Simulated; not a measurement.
Consider FeI2, space group P-3m1.

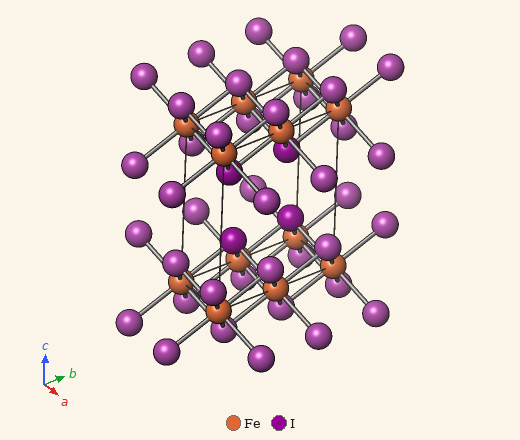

The structure (iron orange, iodine purple). Some periodic images of atoms are drawn too.

It takes space group P-3m1 (No. 164, trigonal). The conventional cell has a = 4.038 Å, b = 4.038 Å, c = 7.041 Å, α = 90.00°, β = 90.00°, γ = 120.00°. Nearest to Fe lie 6 I at 2.83 Å. Nearest to I lie 3 Fe at 2.83 Å. Farther neighbours and most contacts between anions are not listed.

```
Fe I
1.0
     4.03757    0.00000    0.00000
    -4.03757    6.99327    0.00000
     0.00000    0.00000    7.04060
Fe I
2 4
Direct
  0.00000 0.00000 0.00000
  0.00000 0.50000 0.00000
  0.33333 0.33333 0.22716
  0.33333 0.83333 0.22716
  0.66667 0.16667 0.77284
  0.66667 0.66667 0.77284
```

Method: PBEsol; plane-wave spin-polarised DFT, collinear, default PAW files, self-consistent single point. Run with cutoff 420 eV, 10×5×6 k-mesh, Fermi-Dirac occupations, smearing width 0.05 eV, initial order antiferro q=(0,1/2,0) +-, supercell matrix ([1, 0, 0], [0, 2, 0], [0, 0, 1]), start orbitals atoms, PAW set soft 2, starting moments 4 -4 0 0 0 0 μB. Functional: PBEsol. The cell is a computed entry of a database, at its computed volume; whether it is the phase that this substance takes at low temperature was not checked, so the results belong to this structure alone. This state has no gap, for one spin at least.

In doubt: warnings of the run leave room for a lower electronic state, so energies may not be the lowest and differences between runs may mislead.

**Question.** Give the site moment at this level of theory.

Opposed moments of equal size cancel, so the cell has no net moment. Symmetry leaves 2 kinds of site among the 6 atoms, and equivalent atoms carry values of equal size. Of the site moment by atom, the largest in size is 3.38 μB, on Fe1.

Site moment by atom:

```tsv
atom	site moment (μB)
Fe1	3.38
Fe2	-3.38
I3	-0.03
I4	0.03
I5	0.03
I6	-0.03
```

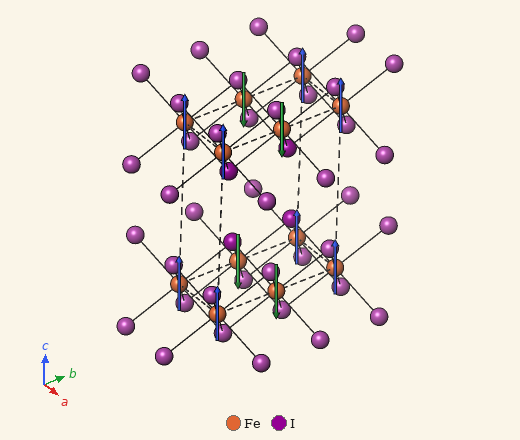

Site moment as arrows, the longest 3.38 μB. Up and down stand for the sign. Arrows give size and sign along the axis of quantisation, drawn up and down the page. The two directions have two colours.

The run (SCF, PBEsol, spin-polarised, FeI2, 6 atoms, k-mesh 10×5×6, cutoff 420 eV) took 33 s on 4 threads of Intel Xeon Platinum 8259CL at 2.50GHz (Skylake/Cascade Lake), shared host.

[Logs and program files are shortened in this print: banners, set-up blocks, solver, clock and traceback lines can be left out without a mark of their own.]

[Logs are printed without paths, hosts, clocks, repeated set-up lines and the standing remarks that a program may print on its own settings, such as how far it seeks lower states.]

[Hosts, paths, dates, database ids (printed as entryN), source tags and the programs' standing remarks are cut or masked in the printed files.]

[Where a cell is said to come from a database of computed structures, the database is the Materials Project.]
